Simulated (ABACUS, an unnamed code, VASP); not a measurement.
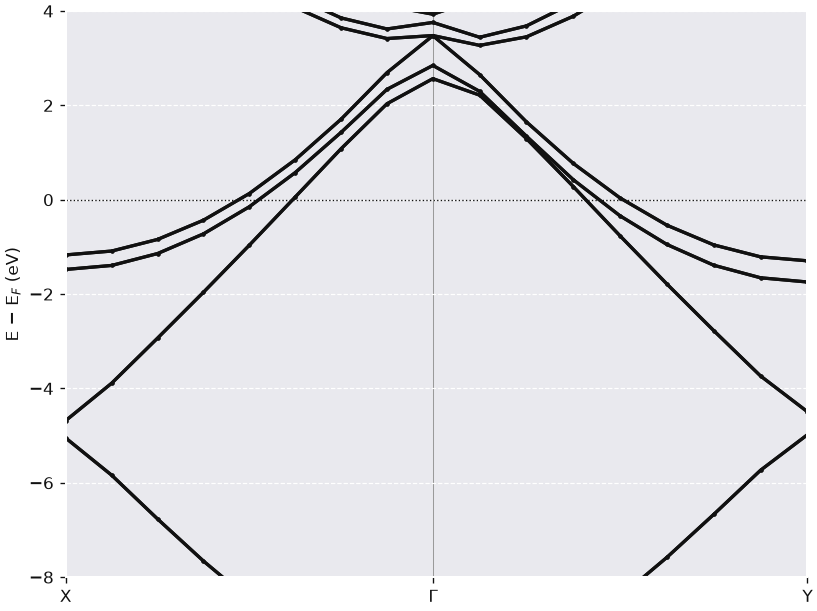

Band structure. Energies are counted from the Fermi level.

**Which system does the plot belong to?**
A. bcc Na, space group Im-3m (No. 229), 1 atom in the primitive cell (cubic a = 4.282 Å); rSCAN
B. HfB, space group P-1 (No. 2), 2 atoms in the cell, cell strained at random at fixed volume (a = 3.27 Å, b = 3.24 Å, c = 3.21 Å, α = 60.76°, β = 61.91°, γ = 61.06°); PBE+U+SOC
C. BN, space group Fmm2 (No. 42), 2 atoms in the primitive cell (a = 4.11 Å, b = 2.50 Å, c = 3.71 Å, α = 80.29°, β = 36.85°, γ = 62.86°); PBE

B. A metal: 6 spinor bands cross the Fermi level along this path (the two partners of a degenerate pair count as two).

Method: PBE with D3(BJ) dispersion, Hf d U = 6 eV, all-electron LAPW, relativistic spinors, non-collinear spin, program default start, spin-orbit coupling, 8×8×8 k mesh, Gaussian smearing of 0.025 eV (unnamed code).

U is the effective U less J, on atomic orbitals that reach past the spheres. The cell is at 36 GPa in this functional. Bands are joined in order of energy, so crossings between the computed points show as kinks or gaps. In reduced coordinates of the cell that was run, X is (−0.5, 0, 0) and Y is (0, 0, −0.5).

Time and hardware:

- unnamed code: 5.4 min of wall time on 1 thread of an Intel Xeon 6975P-C (Granite Rapids), started by `dft run input.yaml --threads 1 --pin off --max-ram 2560MiB --backend cpu --events-out ev --progress --plain --runs-dir out`.

The time is that of one run on a shared host, so it is rough. A run may also have computed things that aren't shown. The unnamed code was a development build.
